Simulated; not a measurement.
# Magnetic couplings in KCoF₃

KCoF₃, cubic, space group Pm3̄m (No. 221), a = 4.071 Å. The couplings belong to the antiferromagnetic state, computed with PBEsol+U (a plane-wave cutoff of 420 eV and 4 × 8 × 8 k-points for the magnetic cell of 10 atoms), with U = 2.1 eV on Co d; the moments are 2.54 μB on Co, counted near the atoms alone. They come from small turns of the moments, whose directions were held while everything else could respond. Energies follow E = −Σ J(ij) e(i)·e(j) over all i ≠ j (each pair enters twice) with unit vectors e; J > 0 favours parallel moments.

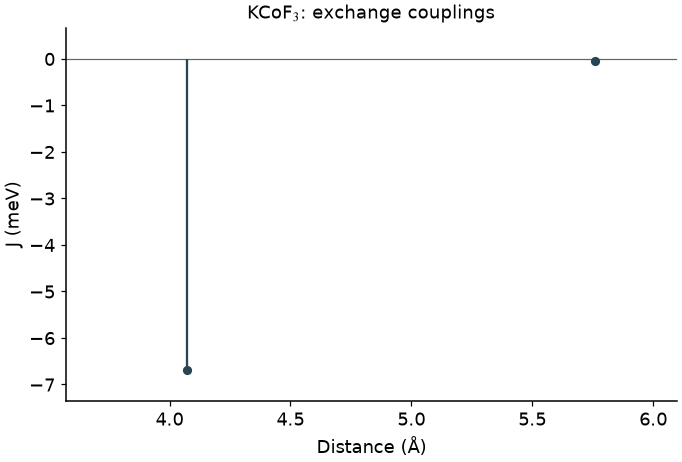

The couplings that matter, and how the neighbours point in this state:

| distance (Å) | parallel neighbours | antiparallel neighbours | J (meV) |
| --- | --- | --- | --- |
| 4.07 | 0 | 6 | −6.68 |
| 8.14 | 6 | 0 | 0.11 |

**Which pairs couple most strongly, and how do they want to align?** The strongest coupling, −6.68 meV, joins Co–Co pairs 4.07 Å apart (6 neighbours) and favours antiparallel moments.

**Add up the couplings of one atom, with a plus sign for parallel and a minus sign for antiparallel neighbours. Which ordering temperature does mean-field theory give?** The sum is 40.7 meV. Mean-field theory for classical spins gives T = 2 × 40.7 meV / (3 k_B) = 315 K. Couplings too weak for the table change this by about one percent, and fluctuations bring the real transition of such a model lower.

As a check, the couplings were set against total energies of other collinear orders: the costliest of the three lies 90.4 meV a magnetic atom above this state in self-consistent runs, and 80.2 meV by the couplings. The measured Néel temperature is about 117 K (PMC9892507).

What the underlying runs cost (PBEsol+U, spin-polarised, KCoF3, cutoff 420 eV), all on 4 threads of Arm Neoverse N1, shared host:

| run | atoms | k-mesh | wall time |
| --- | --- | --- | --- |
| SCF | 5 | 8×8×8 | 94 s |
| SCF | 10 | 8×8×4 | 33 s |
| SCF | 10 | 8×4×8 | 54 s |
| SCF, exchange couplings and bands, from a saved state | 10 | 4×8×8 | 24 min |

Each time is that of one step. Some steps read the files of earlier runs, which need not all be listed here.
